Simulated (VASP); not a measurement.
# A VASP study of HfS2 (PBE): structure first, properties next

Aim: relax HfS2 with PBE, compute its properties on that cell and hold them against experiment. The steps: full relaxation (PBE), second relaxation, density, ELF and potential (PBE), band structure (PBE), density of states (PBE), zone-centre phonons (PBE), response to an electric field (PBE) and optical spectrum (PBE). The start is a computed cell from the Materials Project.

Main program and level: VASP 6.6.1; PBE; plane waves and PAW (Hf_pv, S).

Experimental background.

“Stress-Tuned Optical Transitions in Layered 1T-MX2 (M=Hf, Zr, Sn; X=S, Se) Crystals” (2022, pmc:9565717) quotes from earlier work for HfS2, 1T layered (bulk crystal): lattice constant a (a, quoted experimental value) 3.63 Å [Literature value; measurement temperature not stated.]; lattice constant c (c, quoted experimental value) 5.86 Å [Literature value; measurement temperature not stated.].

For HfS2, 1T (CVT-grown single crystal with iodine transport agent, 300 K), “The effect of temperature and excitation energy on Raman scattering in bulk HfS2” (2022, arxiv:2212.05924) gives, by Raman scattering, 1.96 eV excitation: Raman mode (Eg (in-plane) at Gamma) 260.8 cm⁻¹; Raman mode (A1g (out-of-plane) at Gamma) 337.4 cm⁻¹.

## (1) The structure

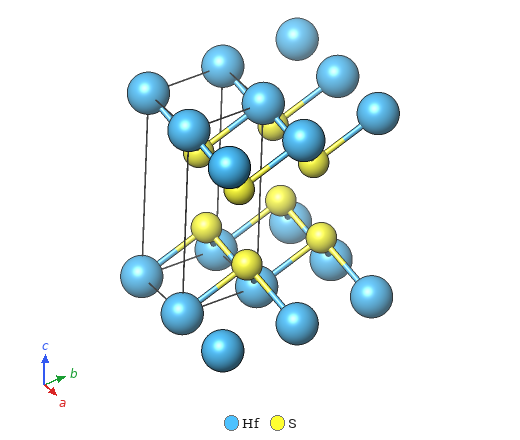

Start, viewed slightly off an axis; hafnium blue, sulfur yellow. 2×2×1 cells are drawn. Bonds to atoms that aren't drawn are left out. Some periodic images of atoms are drawn too.

## (2) Full relaxation (PBE)

Properties are meant for the cell that this level of theory prefers, so cell and atoms are relaxed first (ISIF = 3) until forces and stress are small; EDIFFG sets the threshold. PBE, the usual starting point, adds the gradient of the density.

INCAR reads:

```
SYSTEM = HfS2
PREC = Accurate
ENCUT = 400
EDIFF = 1E-06
NELM = 100
ISMEAR = 0
SIGMA = 0.05
LREAL = .FALSE.
ALGO = Normal
GGA = PE
NBANDS = 17
LORBIT = 11
LWAVE = .FALSE.
LCHARG = .FALSE.
KPAR = 2
IBRION = 2
NSW = 60
ISIF = 3
EDIFFG = -0.01
```

POSCAR reads:

```
HfS2
1.0
    3.6396641800      0.0000000000      0.0000000000
   -1.8198320900      3.1520416411      0.0000000000
    0.0000000000      0.0000000000      6.0555624700
Hf S
1 2
Direct
    0.0000000000      0.0000000000      0.0000000000
    0.6666666700      0.3333333300      0.7639520500
    0.3333333300      0.6666666700      0.2360479500
```

KPOINTS reads:

```
Automatic mesh
0
Gamma
6 6 3
0 0 0
```

Potentials, in the order of the species: Hf_pv and S (PBE family, release 64).

Started as:

```
mpirun -np 2 vasp_std
```

Log:

```text
[banner, memory and clock lines left out]
running    2 mpi-ranks, on    1 nodes
 distrk:  each k-point on    1 cores,    2 groups
 distr:  one band on    1 cores,    1 groups

 POSCAR found type information on POSCAR HfS
 POSCAR found :  2 types and       3 ions
 LDA part: xc-table for (Slater+PW92), standard interpolation
 POSCAR, INCAR and KPOINTS ok, starting setup
 FFT: planning ... GRIDC
 FFT: planning ... GRID_SOFT
 FFT: planning ... GRID
 WAVECAR not read
 entering main loop
       N       E                     dE             d eps       ncg     rms          rms(c)
DAV:   1     0.738878440656E+02    0.73888E+02   -0.97264E+03   610   0.934E+02
DAV:   2    -0.204640858746E+02   -0.94352E+02   -0.91272E+02   762   0.208E+02
DAV:   3    -0.246923685848E+02   -0.42283E+01   -0.42184E+01   810   0.409E+01
DAV:   4    -0.247392171033E+02   -0.46849E-01   -0.46825E-01   801   0.499E+00
DAV:   5    -0.247402974912E+02   -0.10804E-02   -0.10802E-02   819   0.685E-01    0.493E+01
DAV:   6    -0.229958073486E+02    0.17445E+01   -0.47431E+00   659   0.106E+01    0.365E+01
DAV:   7    -0.229621286578E+02    0.33679E-01   -0.17432E+00   747   0.758E+00    0.374E+00
DAV:   8    -0.228991945940E+02    0.62934E-01   -0.30463E-01   689   0.309E+00    0.172E+00
DAV:   9    -0.228962552058E+02    0.29394E-02   -0.27136E-02   752   0.101E+00    0.787E-01
DAV:  10    -0.228963863603E+02   -0.13115E-03   -0.32373E-03   743   0.300E-01    0.353E-01
DAV:  11    -0.228964555286E+02   -0.69168E-04   -0.11791E-04   766   0.777E-02    0.145E-01
DAV:  12    -0.228964588558E+02   -0.33272E-05   -0.24659E-05   712   0.274E-02    0.238E-02
DAV:  13    -0.228964621754E+02   -0.33196E-05   -0.75068E-06   686   0.153E-02    0.111E-02
DAV:  14    -0.228964624649E+02   -0.28951E-06   -0.86966E-07   631   0.592E-03
   1 F= -.22896462E+02 E0= -.22896462E+02  d E =-.228965E+02
 curvature:   0.00 expect dE= 0.000E+00 dE for cont linesearch  0.000E+00
 trial: gam= 0.00000 g(F)=  0.195E-02 g(S)=  0.180E-01 ort = 0.000E+00 (trialstep = 0.100E+01)
 search vector abs. value=  0.200E-01
 bond charge predicted
       N       E                     dE             d eps       ncg     rms          rms(c)
DAV:   1    -0.229554143672E+02   -0.58952E-01   -0.16426E+00   700   0.863E+00    0.354E+00
DAV:   2    -0.229110705932E+02    0.44344E-01   -0.91000E-02   673   0.191E+00    0.115E+00
DAV:   3    -0.228958785784E+02    0.15192E-01   -0.27515E-02   718   0.101E+00    0.752E-01
DAV:   4    -0.228948708920E+02    0.10077E-02   -0.24438E-03   831   0.330E-01    0.722E-01
DAV:   5    -0.228947866304E+02    0.84262E-04   -0.19480E-04   752   0.843E-02    0.966E-02
DAV:   6    -0.228947436086E+02    0.43022E-04   -0.13920E-04   728   0.746E-02    0.591E-02
DAV:   7    -0.228947450069E+02   -0.13983E-05   -0.56161E-06   769   0.168E-02    0.264E-02
DAV:   8    -0.228947457086E+02   -0.70172E-06   -0.28338E-06   656   0.101E-02
   2 F= -.22894746E+02 E0= -.22894746E+02  d E =0.171676E-02
[... from here on, the cycles between the ionic steps are left out ...]
   3 F= -.22900964E+02 E0= -.22900964E+02  d E =-.450156E-02
   4 F= -.22902133E+02 E0= -.22902133E+02  d E =-.116939E-02
   5 F= -.22903872E+02 E0= -.22903872E+02  d E =-.290806E-02
   6 F= -.22904964E+02 E0= -.22904964E+02  d E =-.109235E-02
   7 F= -.22907768E+02 E0= -.22907768E+02  d E =-.389556E-02
   8 F= -.22911277E+02 E0= -.22911277E+02  d E =-.740468E-02
   9 F= -.22910636E+02 E0= -.22910636E+02  d E =-.676425E-02
  10 F= -.22912092E+02 E0= -.22912092E+02  d E =-.822018E-02
  11 F= -.22912898E+02 E0= -.22912898E+02  d E =-.806022E-03
  12 F= -.22913229E+02 E0= -.22913229E+02  d E =-.113658E-02
  13 F= -.22914032E+02 E0= -.22914032E+02  d E =-.803116E-03
  14 F= -.22914657E+02 E0= -.22914657E+02  d E =-.142839E-02
  15 F= -.22914660E+02 E0= -.22914660E+02  d E =-.143103E-02
  16 F= -.22914660E+02 E0= -.22914660E+02  d E =-.143100E-02
 curvature:  -6.67 expect dE=-0.183E-03 dE for cont linesearch -0.294E-05
 ZBRENT: accuracy reached
 trial: gam= 0.00000 g(F)=  0.172E-04 g(S)=  0.102E-04 ort = 0.728E-04 (trialstep = 0.665E+00)
 search vector abs. value=  0.274E-04
 bond charge predicted
       N       E                     dE             d eps       ncg     rms          rms(c)
DAV:   1    -0.229146828415E+02   -0.22409E-04   -0.62238E-04   581   0.156E-01    0.393E-02
DAV:   2    -0.229146773280E+02    0.55135E-05   -0.41220E-05   788   0.360E-02    0.146E-02
DAV:   3    -0.229146759377E+02    0.13903E-05   -0.20656E-06   597   0.956E-03    0.869E-03
DAV:   4    -0.229146750819E+02    0.85572E-06   -0.13163E-06   506   0.798E-03
  17 F= -.22914675E+02 E0= -.22914675E+02  d E =-.152426E-04
 trial-energy change:   -0.000015  1 .order   -0.000016   -0.000018   -0.000014
 step:   2.6496(harm=  2.6496)  dis= 0.00171  next Energy=   -22.914696 (dE=-0.363E-04)
 reached required accuracy - stopping structural energy minimisation
```

The job ended after 2.5 min (2 MPI ranks of AMD EPYC 7R43, shared host; peak memory 0.26 GiB; 4.9 min of CPU time).

The logs omit lines about the potential files and the build; timing stands in the text.

Parts of OUTCAR (step 2):

```text
ion  position               nearest neighbor table
   1  0.000  0.000  0.000-   2 2.54   3 2.54   3 2.54   2 2.54   2 2.54   3 2.54
   2  0.667  0.333  0.764-   1 2.54   1 2.54   1 2.54
   3  0.333  0.667  0.236-   1 2.54   1 2.54   1 2.54

  LATTYP: Found a hexagonal cell.
 ALAT       =     3.6396641800
 C/A-ratio  =     1.6637695596

 Subroutine GETGRP returns: Found 12 space group operations
 (whereof 12 operations were pure point group operations)

The static configuration has the point symmetry D_3d.

 Found     17 irreducible k-points:

   k-points           NKPTS =     17   k-points in BZ     NKDIM =     17   number of bands    NBANDS=     17

   dimension x,y,z NGX =    24 NGY =   24 NGZ =   40
   dimension x,y,z NGXF=    48 NGYF=   48 NGZF=   80

   ENCUT  =  400.0 eV  29.40 Ry    5.42 a.u.   5.94  5.94  9.88*2*pi/ulx,y,z

   NELECT =      22.0000    total number of electrons

 k-points in reciprocal lattice and weights: Automatic mesh
   0.00000000  0.00000000  0.00000000       0.009
   0.16666667 -0.00000000  0.00000000       0.056
   0.33333333 -0.00000000  0.00000000       0.056
   0.50000000  0.00000000  0.00000000       0.028
   0.16666667  0.16666667  0.00000000       0.056
   0.33333333  0.16666667  0.00000000       0.111
   0.33333333  0.33333333  0.00000000       0.019
   0.00000000  0.00000000  0.33333333       0.019
   0.16666667 -0.00000000  0.33333333       0.056
[...]
-0.16666667  0.50000000  0.33333333       0.111
   0.33333333  0.33333333  0.33333333       0.037

 average (electrostatic) potential at core
       1 -40.4797       2 -88.3108       3 -88.3108

 E-fermi :   2.3366

 k-point     1 :       0.0000    0.0000    0.0000
  band No.  band energies     occupation
    ...
      7      -0.5954      2.00000
      8      -0.5954      2.00000
      9       1.6343      2.00000
     10       2.0123      2.00000
     11       2.0123      2.00000
     12       4.0872      0.00000
     13       4.0872      0.00000
     14       4.7220      0.00000
     15       7.3367      0.00000
     16       7.6861      0.00000
    ...

 k-point     2 :       0.1667   -0.0000    0.0000
  band No.  band energies     occupation
    ...
      7      -0.9883      2.00000
      8      -0.4488      2.00000
      9       0.5036      2.00000
     10       1.4377      2.00000
     11       1.8289      2.00000
     12       3.9811      0.00000
     13       4.8380      0.00000
     14       5.1929      0.00000
     15       7.0976      0.00000
     16       7.6218      0.00000
    ...

 k-point     3 :       0.3333   -0.0000    0.0000
  band No.  band energies     occupation
    ...
      7      -1.0597      2.00000
      8      -0.6448      2.00000
      9      -0.3049      2.00000
     10       0.9563      2.00000
     11       1.1730      2.00000
     12       3.5370      0.00000
     13       5.7165      0.00000
     14       5.9529      0.00000
     15       7.8987      0.00000
     16       8.0002      0.00000
    ...

  Total        0.0125198      0.0125198     -0.0079743      0.0000000     -0.0000000     -0.0000000
  in kB        0.2633191      0.2633191     -0.1677182      0.0000000     -0.0000000     -0.0000000
  external PRESSURE =       0.1196400 kB  Pullay stress =       0.0000000 kB

  energy-cutoff  :      400.00
  volume of cell :       76.18
      direct lattice vectors                 reciprocal lattice vectors
     3.646812452 -0.000000000 -0.000000000     0.274212072  0.158316414  0.000000000
    -1.823406226  3.158232226 -0.000000000     0.000000000  0.316632828  0.000000000
    -0.000000000 -0.000000000  6.614049947     0.000000000  0.000000000  0.151193294

 POSITION                                       TOTAL-FORCE (eV/Angst)
 -----------------------------------------------------------------------------------
     -1.82341      3.15823     -0.00000        -0.000000     -0.000000      0.000000
      1.82341      1.05274      5.17121        -0.000000     -0.000000      0.009874
     -0.00000      2.10549      1.44284         0.000000      0.000000     -0.009874
 -----------------------------------------------------------------------------------
    total drift:                               -0.000000      0.000000     -0.000000

  FREE ENERGIE OF THE ION-ELECTRON SYSTEM (eV)
  ---------------------------------------------------
  free  energy   TOTEN  =       -22.9146750819 eV

  energy  without entropy=      -22.9146750819  energy(sigma->0) =      -22.91467508

 reached required accuracy - stopping structural energy minimisation

 total charge
# of ion       s       p       d       tot
------------------------------------------
    1        0.309   6.515   1.415   8.239
    2        1.340   2.427   0.000   3.768
    3        1.340   2.427   0.000   3.768
--------------------------------------------------
tot          2.989  11.370   1.415  15.775

[... 3 further parts left out ...]
```

CONTCAR:

```
HfS2
   1.00000000000000
     3.6468124521414147   -0.0000000000000000   -0.0000000000000000
    -1.8234062260707073    3.1582322263675073   -0.0000000000000000
    -0.0000000000000000   -0.0000000000000000    6.6140499468436644
  Hf              S
     1     2
Direct
     0.0000000000000000    1.0000000000000000    0.0000000000000000
     0.6666666699999979    0.3333333300000021    0.7818515311612846
     0.3333333300000021    0.6666666699999979    0.2181484688387155
```

The gap is read on the k-mesh alone, so it is an upper bound where the band edges lie off the mesh. The bonds form layers, held to each other by dispersion, which PBE lacks, so the spacing between them is unreliable. Harder data sets than Hf_pv exist (the GW ones), and pressures, volumes and forces can shift noticeably with them. After so large a change of volume the plane waves of the start cell no longer fit, so the final stress carries a basis-set error. The run keeps the 12 symmetry operations of its start, so it cannot find a distortion of lower symmetry.

Step by step:

```csv
step,energy less that of the first step (eV),largest force (eV/Å),pressure (GPa),volume (Å³)
1,0.0000,0.1422,1.36,69.47
2,0.0017,0.2969,-1.56,71.47
3,-0.0045,0.0631,-0.03,70.38
4,-0.0057,0.0750,0.02,70.48
5,-0.0074,0.1102,0.16,70.76
6,-0.0085,0.0991,0.16,70.99
7,-0.0113,0.0641,0.15,71.68
8,-0.0148,0.0080,0.17,73.05
9,-0.0142,0.1625,0.33,75.84
10,-0.0156,0.0937,0.28,74.47
11,-0.0164,0.0497,0.00,75.00
12,-0.0168,0.0015,-0.31,75.64
13,-0.0176,0.0054,-0.21,75.81
14,-0.0182,0.0127,-0.01,76.13
15,-0.0182,0.0131,0.00,76.15
16,-0.0182,0.0133,0.02,76.16
17,-0.0182,0.0099,0.01,76.18
```

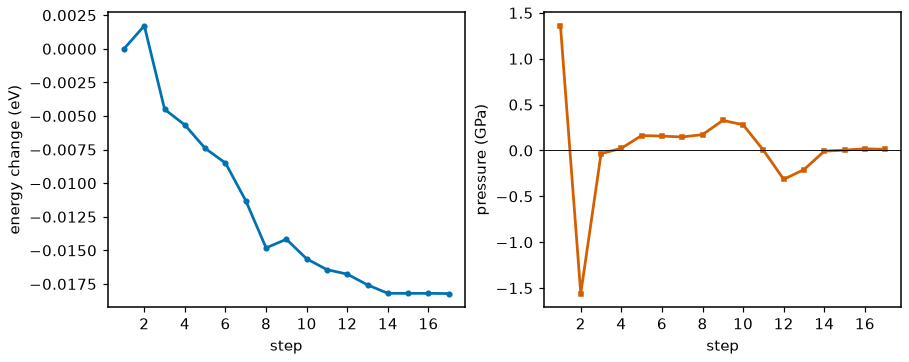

Energy and pressure along the relaxation.

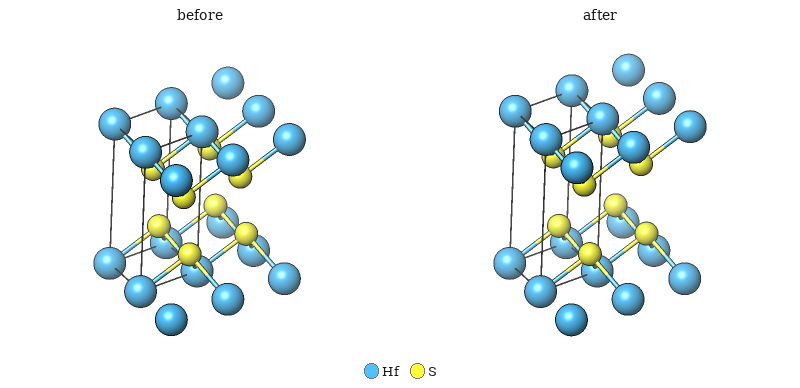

The structure before and after the relaxation, drawn at the same scale. Bonds to atoms that aren't drawn are left out.

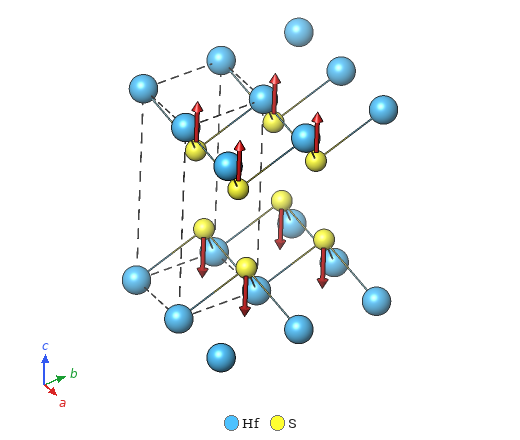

Displacements in the relaxation, exaggerated, measured against the changing cell; the longest in the cell stands for 0.12 Å. Bonds to atoms that aren't drawn are left out. 2×2×1 cells are drawn. Some periodic images of atoms are drawn too.

```csv
"conventional cell, symmetrised",before,after,change
a (Å),3.640,3.647,+0.2 %
b (Å),3.640,3.647,+0.2 %
c (Å),6.056,6.614,+9.2 %
volume (Å³/atom),23.16,25.39,+9.7 %
```

The atoms that moved most (Å, as changes of fractional coordinates times the final cell):

```csv
atom,dx,dy,dz,length
S3,0.000,0.000,-0.118,0.118
S2,0.000,0.000,0.118,0.118
```

The relaxed structure:

```xyz
3
Lattice="3.6468 0.0000 0.0000 -1.8234 3.1582 0.0000 0.0000 0.0000 6.6140" Properties=species:S:1:pos:R:3 pbc="T T T"
Hf    0.0000    0.0000    0.0000
S     1.8234    1.0527    5.1712
S     0.0000    2.1055    1.4428
```

A gap read on the k-mesh alone can miss the band edges.

Numbers from this step:

* electrons: 22
* bands: 17
* irreducible k-points: 17
* symmetry operations: 12
* free energy (TOTEN): -22.91 eV
* Fermi energy: 2.337 eV
* pressure: 0.01196 GPa
* metallic: no
* valence top at k: 0, 0, 0
* conduction bottom at k: 0.5, 0, 0.3333
* least direct gap at k: 0, 0, 0
* SCF cycles over all ionic steps: 125
* gap on the k-mesh: 1.277 eV
* least direct gap on the k-mesh: 2.075 eV

It ends with a largest force of 0.010 eV/Å and a pressure of 0.01 GPa.

[end of part 1 of 7]

[Lines on the potential files, build, host, timing and source positions are cut from VASP's logs without a mark.]

[Logs are printed without paths, hosts, clocks, repeated set-up lines and the standing remarks that a program may print on its own settings, such as how far it seeks lower states.]

[Hosts, paths, dates, database ids (printed as entryN), source tags and the programs' standing remarks are cut or masked in the printed files.]

[A measured line is paired with the nearest computed mode of its activity, which favours agreement.]

[In band tables of VASP the shares of atoms and orbitals are scaled to a sum of 1 inside the atoms' spheres.]
